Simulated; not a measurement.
# The AlP/InP superlattice along [001]: levels across the interface, part 3 of 3

Wanted: how the levels line up in the AlP/InP superlattice along [001]. Spin–orbit coupling is left out of the bands throughout.

DFT, LDA, plane-wave PAW, scalar-relativistic; PAW set soft_1.

So far: The structure; Relaxing the atoms; Layer-resolved bands, DOS and potential.

**3. Layer-resolved bands, DOS and potential (continued)**

Shapes are the site's partial DOS without matrix elements, which overweights lines from ligand s bands. Emission peaks, by row:

```
                line  energy (eV)  height (%)
           Al K-beta       -9.811        70.6
           Al K-beta       -5.261        30.4
           Al K-beta       -2.061         100
Al K-beta, E along x       -9.811       76.93
Al K-beta, E along x       -5.311       30.19
Al K-beta, E along x       -2.161       103.9
Al K-beta, E along y       -9.811       76.93
Al K-beta, E along y       -5.311       30.19
Al K-beta, E along y       -2.161       103.9
Al K-beta, E along z       -9.811       57.96
Al K-beta, E along z       -5.211       31.11
Al K-beta, E along z       -1.961        93.2
             Al L2,3       -10.11       26.59
             Al L2,3       -5.311         100
             Al L2,3       -3.011       16.41
            P K-beta       -5.361       49.95
            P K-beta       -1.811         100
 P K-beta, E along x       -5.361       52.59
 P K-beta, E along x       -1.861       99.36
 P K-beta, E along y       -5.361       52.59
 P K-beta, E along y       -1.861       99.36
 P K-beta, E along z       -5.311       44.73
 P K-beta, E along z       -1.411       102.1
              P L2,3       -14.21       8.868
              P L2,3       -9.661         100
              P L2,3       -4.861       9.354
              P L2,3       -3.511       6.018
              P L2,3       -3.011       6.071
              P L2,3       -2.361        5.25
```

The spectra weight each projected shell by its atomic cross section (Dirac–Hartree–Slater) and angular factor, for linear light with the analyser at 10° from the polarisation. Broadening, on top of any smearing of the DOS itself: a Gaussian of 0.2 eV and a Lorentzian of 0.1 eV plus 0.03 times the binding energy (full widths), Fermi edge at 300 K. Curves are cut 10 eV under the photon energy, above any shell that the free atom's threshold puts out of reach, or at the lower edge of the window: 11.2 eV at 21.2 eV, 16.1 eV at 40.8 eV, 16.1 eV at 1486.7 eV, 16.1 eV at 2150 eV and 16.1 eV at 5414.7 eV. Dipole terms alone, which is rough above 3 keV; no background, satellites or final-state effects.

How the area divides among the shells (%):

```
shell  21.2 eV  40.8 eV  1486.7 eV  2150 eV  5414.7 eV
Al 3s      3.5      1.1        1.1      1.3        2.1
 P 3s      5.2      5.0        7.3      8.9       16.1
 P 3p     74.2      4.9        3.1      2.5        1.5
In 5s      0.0      0.3        1.9      2.7        8.5
In 5p     16.2      0.5        1.3      1.8        3.7
In 4d      0.0     87.2       85.2     82.8       68.0
```

Regions along c: AlP middle from 2.5 to 6.4 Å, InP middle from 13.2 to 17.3 Å.

States with weight above 0.08 nearest the zero at M of the zone, within the window kept, -5.9 to 4.4 eV (levels that the program groups as degenerate share a row):

```
E (eV)  weight, total  weight, AlP middle  weight, InP middle
 -2.67           1.00                0.20                0.60
 -2.21           1.00                0.18                0.11
 -2.20           1.00                0.29                0.14
 -2.20           2.00                0.52                0.20
  1.53           1.00                0.18                0.10
  1.53           1.00                0.26                0.19
  2.24           2.00                0.26                0.44
  2.66           1.00                0.07                0.08
  2.67           1.00                0.29                0.41
  2.68           1.00                0.16                0.23
```

States with weight above 0.08 nearest the zero at Γ of the zone, within the window kept, -5.9 to 4.4 eV (levels that the program groups as degenerate share a row):

```
E (eV)  weight, total  weight, AlP middle  weight, InP middle
 -1.53           2.00                0.32                0.26
 -1.46           1.00                0.10                0.15
 -1.36           1.00                0.32                0.17
 -0.82           2.00                0.67                0.24
 -0.60           2.00                0.14                0.35
 -0.02           1.00                0.15                0.21
  0.00           2.00                0.10                0.64
  0.96           1.00                0.39                0.02
  1.25           1.00                0.53                0.01
  1.39           1.00                0.13                0.25
```

The largest force component on a free atom is 0.001 eV/Å, so the atoms are at rest for these settings too.

**4. An end member: AlP**

System of this step: AlP. The structure is tetragonal, space group I-4m2 (No. 119). Conventional cell: a = 4.072 Å, b = 4.072 Å, c = 5.113 Å, α = 90.00°, β = 90.00°, γ = 90.00°. Al has 4 P at 2.40 Å nearest. Nearest to P lie 4 Al at 2.40 Å. Farther neighbours are not listed.

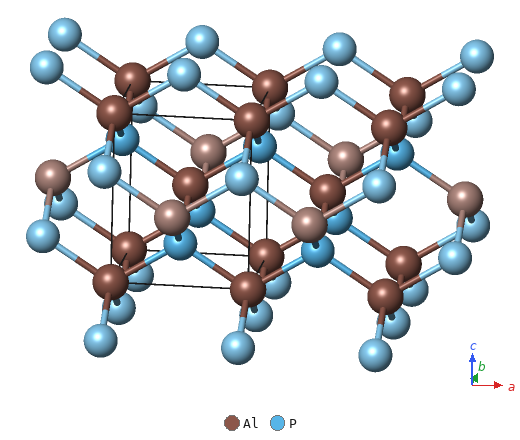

The cell of this step (aluminium brown, phosphorus blue). 2×1×1 cells are drawn. Some periodic images of atoms are drawn too.

The pure end member fixes one end of the scale.

Input file input.yaml:

```yaml
crystal:
  lattice:
    - [4.0718743995, 0.0, 0.0]
    - [0.0, 4.0718743995, 0.0]
    - [0.0, 0.0, 5.11275]
  atoms:
    - { symbol: Al, position: [0.0, 0.0, 0.0] }
    - { symbol: P, position: [0.5, 0.0, 0.25] }
    - { symbol: Al, position: [0.5, 0.5, 0.5] }
    - { symbol: P, position: [0.0, 0.5, 0.75] }
kpoints:
  mp_grid: { grid: [8, 8, 6] }
scf:
  occupations: { method: fermi_dirac, width: 0.02 }
  n_extra_bands: 8
hamiltonian:
  xc: lda
  pseudopotentials: { kind: paw, paw: { folder: soft_1 }, xc_functional: pbe }
output:
  forces: true
  stress: true
  write_potential: true
  volumetric_format: []
  dos:
    projected: true
    de: 0.05
    e_range: [-30, 12]
    nscf_kmesh: { grid: [12, 12, 10] }
```

On the command line:

```bash
$ dft run input.yaml --threads 4 --pin off --max-ram 11264MiB --backend cpu --events-out ev --progress --plain --runs-dir out
```

Numbers of over 12 decimals in the logs are rounded to 6 here.

Log:

```text
[...]
Crystal: 4 atoms, lattice volume = 84.770 Å³
Basis set: ecut = 420 eV, 1657 PW (Γ)
Bands: 16, of which v1, the nominal top of the filled ones, is band 8 counted from 1 (7 counted from 0)
Symmetry: 16 space group operations
[...]
k-points: 60 of 384 (time reversal used)
[...]
SCF iter   1: F=—  HF=-2480.573653 eV  |F-HF|=—  |Δ(HF+E_count)|=         —  Δρ=4.22e-2  dr2=2.04e0  ethr=3.10e-3  ⟨swp⟩=7.3  Hψ=7117  notcnv=0
[...]
SCF iter   6: F=-2479.876347 eV  HF=-2479.876347 eV  |F-HF|=5.49e-8  |Δ(HF+E_count)|=   1.99e-7  Δρ=9.03e-6  dr2=8.25e-8  ethr=6.25e-10  ⟨swp⟩=17.4  Hψ=8342  notcnv=0
SCF 1 converged in 6 iterations: F = -2479.876347 eV  dr2 = 8.25e-8
[...]
SCF converged after 6 iterations
Free energy (F): -2479.876347 eV
[...]
Internal energy: -2479.876347 eV  (E = F + TS)
E sigma→0 (E₀):  -2479.876347 eV
Fermi energy:    5.244531 eV
[...]
--- Stress (GPa, compression-positive) ---
       -6.930713       0.000000       0.000000
        0.000000      -6.930713      -0.000000
        0.000000      -0.000000      -0.785939
  P = ⅓ Tr σ = -4.8825 GPa (-48.825 kbar)
--- Band table (eV; the first three rows and the last of 60) ---
  k-point 0: bands = [... 4 lower, 1.9631, 4.3473, 4.3473, 4.8025, 5.6868, 6.1158, 7.1576, 8.8592, ... 4 higher]
  k-point 1: bands = [... 4 lower, 2.0725, 4.0882, 4.0882, 4.1118, 5.7945, 6.4720, 7.8648, 8.4786, ... 4 higher]
  k-point 2: bands = [... 4 lower, 2.3925, 2.9640, 3.5098, 3.5098, 6.1687, 7.4055, 7.6102, 8.8685, ... 4 higher]
  k-point 59: bands = [... 4 lower, 1.4037, 1.4037, 1.7511, 1.7511, 9.5006, 9.5006, 10.8530, 10.8530, ... 4 higher]
```

The job ended after 3.9 s (4 threads of Intel Xeon Platinum 8488C (Sapphire Rapids), shared host; peak memory 0.5 GiB; 15 s of CPU time).

Numbers from this step:

| Property | Result |
| --- | --- |
| free energy | -2479.8763 eV |
| Fermi energy | 5.245 eV |
| symmetry operations | 16 |
| pressure | -4.882 GPa |
| gap on the k-mesh | 0.8843 eV |
| share of occupied states in no projected shell | 0.007 of the occupied states in the window |

From the valence-band maximum. Table of planar mean, electrostatic potential by z:

```
z (Å)  planar mean, electrostatic potential (eV)
 0.00                                     -0.112
 0.28                                     -0.820
 0.57                                      -2.13
 0.85                                      -3.47
 1.14                                      -4.17
 1.42                                      -4.17
 1.70                                      -3.47
 1.99                                      -2.13
 2.27                                     -0.820
 2.70                                     -0.324
 2.98                                      -1.42
 3.27                                      -2.89
 3.55                                      -3.88
 3.83                                      -4.27
 4.12                                      -3.88
 4.40                                      -2.89
 4.69                                      -1.42
 4.97                                     -0.324
```

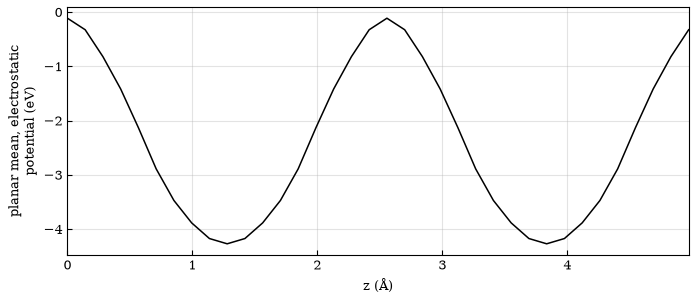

Planar mean, electrostatic potential against z.

The spectra weight each projected shell by its atomic cross section (Dirac–Hartree–Slater) and angular factor, for unpolarised light with the analyser at 45° from the beam. Broadening, on top of any smearing of the DOS itself: a Gaussian of 0.6 eV and a Lorentzian of 0.2 eV plus 0.03 times the binding energy (full widths), Fermi edge at 300 K. Curves are cut 10 eV under the photon energy, above any shell that the free atom's threshold puts out of reach, or at the lower edge of the window: 11.2 eV at 21.2 eV, 13.1 eV at 150 eV, 13.1 eV at 1486.7 eV and 13.1 eV at 8047.8 eV. Dipole terms alone, which is rough above 3 keV; no background, satellites or final-state effects.

Share of each shell in the spectrum's area (%), by photon energy:

```
shell  21.2 eV  150 eV  1486.7 eV  8047.8 eV
Al 3s      6.2     6.9       14.2       17.9
Al 3p      8.0     9.6        3.8        1.1
 P 3s      4.8    20.7       47.6       69.3
 P 3p     81.0    62.7       34.4       11.7
```

Cross sections used, in Mb an electron:

```
shell  21.2 eV  150 eV  1486.7 eV  8047.8 eV
Al 3s     0.15   0.028     3.5e-4     4.3e-6
Al 3p    0.070   0.018     4.0e-5     1.0e-7
 P 3s    0.075   0.054     7.5e-4     1.1e-5
 P 3p     0.40   0.052     1.6e-4     4.8e-7
```

**5. An end member: InP**

System of this step: InP. Symmetry: I-4m2, No. 119, tetragonal system. The conventional cell has a = 4.072 Å, b = 4.072 Å, c = 5.974 Å, α = 90.00°, β = 90.00°, γ = 90.00°. In has 4 P at 2.52 Å nearest. P has 4 In at 2.52 Å nearest. Farther neighbours are not listed.

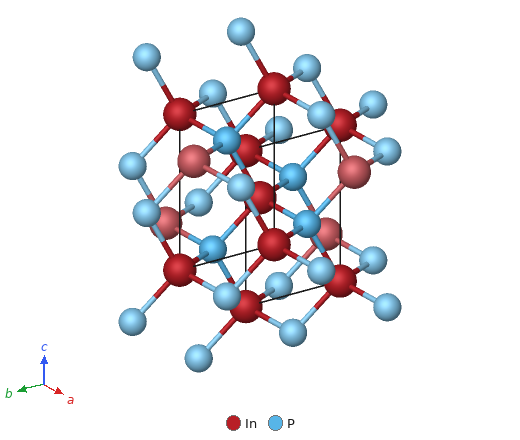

The cell of this step (indium red, phosphorus blue). Some periodic images of atoms are drawn too.

The pure end member fixes one end of the scale.

input.yaml, the sections that differ from step 4:

```yaml
crystal:
  lattice:
    - [4.0718743995, 0.0, 0.0]
    - [0.0, 4.0718743995, 0.0]
    - [0.0, 0.0, 5.97375]
  atoms:
    - { symbol: In, position: [0.0, 0.0, 0.0] }
    - { symbol: P, position: [0.5, 0.0, 0.25] }
    - { symbol: In, position: [0.5, 0.5, 0.5] }
    - { symbol: P, position: [0.0, 0.5, 0.75] }
output:
  forces: true
  stress: true
  write_potential: true
  volumetric_format: []
  dos:
    projected: true
    de: 0.05
    e_range: [-30, 12]
    nscf_kmesh: { grid: [12, 12, 8] }
# kpoints, scf, hamiltonian: as in step 4
```

Log:

```text
[...]
Crystal: 4 atoms, lattice volume = 99.046 Å³
Basis set: ecut = 420 eV, 1923 PW (Γ)
Bands: 26, of which v1, the nominal top of the filled ones, is band 18 counted from 1 (17 counted from 0)
Symmetry: 16 space group operations
[...]
k-points: 60 of 384 (time reversal used)
[...]
SCF iter   1: F=—  HF=-12367.710876 eV  |F-HF|=—  |Δ(HF+E_count)|=         —  Δρ=3.30e-2  dr2=1.59e0  ethr=3.10e-3  ⟨swp⟩=8.1  Hψ=9049  notcnv=0
[...]
SCF iter   7: F=-12367.194492 eV  HF=-12367.194492 eV  |F-HF|=6.88e-9  |Δ(HF+E_count)|=   1.92e-7  Δρ=3.52e-6  dr2=1.08e-8  ethr=2.78e-10  ⟨swp⟩=17.4  Hψ=12731  notcnv=0
SCF 1 converged in 7 iterations: F = -12367.194492 eV  dr2 = 1.08e-8
[...]
SCF converged after 7 iterations
Free energy (F): -12367.194492 eV
[...]
Internal energy: -12367.194492 eV  (E = F + TS)
E sigma→0 (E₀):  -12367.194492 eV
Entropy (-TS):   -0.000000 eV (-0.000 meV/atom)
Fermi energy:    7.303026 eV
[...]
--- Stress (GPa, compression-positive) ---
        0.456743       0.000000       0.000000
        0.000000       0.456743      -0.000000
        0.000000      -0.000000      -1.305729
  P = ⅓ Tr σ = -0.1307 GPa (-1.307 kbar)
--- Band table (eV; the first three rows and the last of 60) ---
  k-point 0: bands = [... 14 lower, 4.7154, 6.8556, 7.0451, 7.0451, 7.5439, 8.6993, 9.3213, 10.9293, ... 4 higher]
  k-point 1: bands = [... 14 lower, 4.8222, 5.8873, 6.7834, 6.7834, 8.4813, 8.7721, 9.4620, 10.6726, ... 4 higher]
  k-point 2: bands = [... 14 lower, 5.1333, 5.1333, 6.2148, 6.2148, 9.0133, 9.5211, 9.8004, 10.0419, ... 4 higher]
  k-point 59: bands = [... 14 lower, 3.9111, 3.9111, 3.9395, 3.9395, 11.0120, 11.0120, 11.1104, 11.1104, ... 4 higher]
```

Run time: 6.1 s. Hardware: 4 threads; peak memory 0.54 GiB.

This step gave:

| Quantity | Value |
| --- | --- |
| free energy | -12367.1945 eV |
| Fermi energy | 7.303 eV |
| pressure | -0.1307 GPa |
| gap on the k-mesh | 0.4988 eV |
| share of occupied states in no projected shell | 0.0025 of the occupied states in the window |

From the valence-band maximum. The planar mean, electrostatic potential by z:

```
z (Å)  planar mean, electrostatic potential (eV)
 0.00                                      -4.60
 0.45                                      -3.54
 0.90                                      -2.45
 1.34                                      -3.87
 1.79                                      -3.49
 2.24                                      -2.43
 2.69                                      -4.10
 3.14                                      -4.47
 3.58                                      -2.89
 4.03                                      -2.91
 4.48                                      -4.00
 4.93                                      -2.91
 5.38                                      -2.89
 5.82                                      -4.47
```

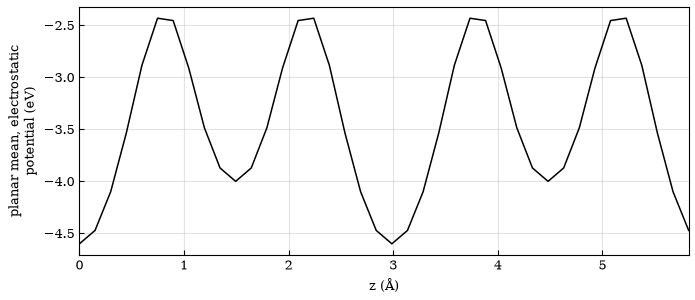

Planar mean, electrostatic potential against z.

The spectra weight each projected shell by its atomic cross section (Dirac–Hartree–Slater) and angular factor, for linear light with the analyser at 30° from the polarisation. Broadening, on top of any smearing of the DOS itself: a Gaussian of 0.35 eV and a Lorentzian of 0.05 eV plus 0.03 times the binding energy (full widths), Fermi edge at 300 K. Curves are cut 10 eV under the photon energy, above any shell that the free atom's threshold puts out of reach, or at the lower edge of the window: 11.2 eV at 21.2 eV, 16 eV at 40.8 eV, 16 eV at 60 eV, 16 eV at 1486.7 eV and 16 eV at 8047.8 eV. Dipole terms alone, which is rough above 3 keV; no background, satellites or final-state effects.

Share of each shell in the spectrum's area (%), by photon energy:

```
shell  21.2 eV  40.8 eV  60 eV  1486.7 eV  8047.8 eV
In 5s      0.1      0.3    0.2        1.9       15.3
In 5p     29.1      0.5    0.1        1.4        5.2
In 4d      0.0     94.7   96.0       91.2       67.5
 P 3s      4.6      2.2    1.2        3.8       11.3
 P 3p     66.1      2.3    2.5        1.6        0.8
```

Cross sections used, in Mb an electron:

```
shell  21.2 eV  40.8 eV  60 eV  1486.7 eV  8047.8 eV
In 5s   0.0079    0.041  0.042     5.0e-4     1.9e-5
In 5p     0.37    0.050  0.018     2.4e-4     4.9e-6
In 4d        -      2.9    3.0     0.0031     1.4e-5
 P 3s    0.075     0.21   0.18     7.5e-4     1.1e-5
 P 3p     0.40     0.15   0.17     1.6e-4     4.8e-7
```

**6. Results**

No offset is given: the bulk runs kept a spacing along [001] that differs by 1.3 % from that of the relaxed layers, so they aren't the layers' strain state. A full set of core levels wasn't obtained in this session. At 21.2 eV the valence spectrum has its highest listed peaks within 10.8 eV at 1.4 eV (P 3p), 1.9 eV (P 3p) and 5.4 eV (P 3p). At 1486.7 eV the valence spectrum has its highest listed peaks within 13 eV at 2.0 eV (P 3p), 5.5 eV (mixed, In 5s leading) and 9.7 eV (P 3s), and the deeper In 4d line at 14.0 eV is higher still (without the spin–orbit splitting that a measurement shows). The shell named is the one with most of the intensity, cross sections included, not always the one with most states there. In the main run, from 1486.7 eV towards hard X-rays the P 3s share grows by 9 points, as its cross section falls more slowly with photon energy than those of the shells it gains on. Semilocal functionals put filled localised shells such as In 4d too near the top of the filled states. Spin–orbit coupling is left out, which matters for the heavy atoms here.

[Logs are printed without paths, hosts, clocks, repeated set-up lines and the standing remarks that a program may print on its own settings, such as how far it seeks lower states.]

[Hosts, paths, dates, database ids (printed as entryN), source tags and the programs' standing remarks are cut or masked in the printed files.]

[Maps of the electrostatic potential energy from the program leave out the sawtooth potential of an applied field or a dipole correction, so their vacuum need not be flat; work functions include it.]
